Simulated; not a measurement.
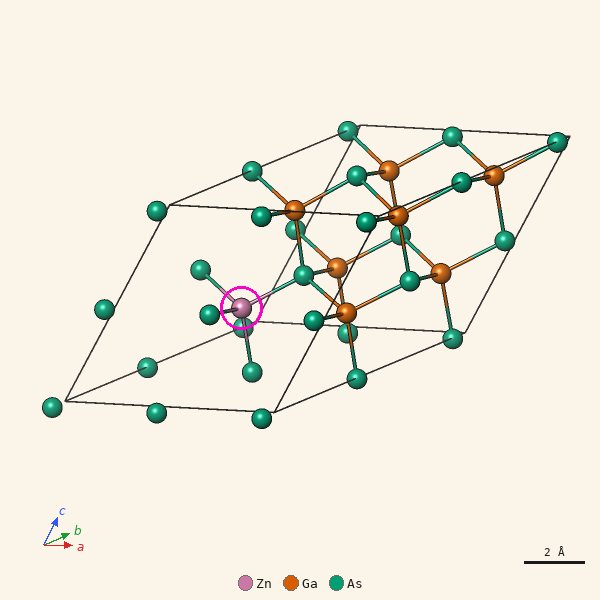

We look at a ball-and-stick model of the crystal from a general direction. One supercell is framed, with atoms on its boundary repeated. The host is GaAs, in a cell of 16 sites, and the cell is neutral. A ring marks the defect's site.

### Name the defect and give its surroundings.

Zinc on a gallium site (a substitutional impurity). It is bonded to four As in a tetrahedral arrangement at about 2.4 Å.

The atoms were relaxed in the host's cell with DFT LDA, scalar-relativistic, plane waves, PAW.

Run time: the LDA relaxation behind this (16 atoms in its input) took 7.2 min (wall time) on 4 threads of Intel Xeon at 2.7 GHz, with a peak memory of 1.9 GiB. The machine was shared, so the time is rough. The program was a development build.
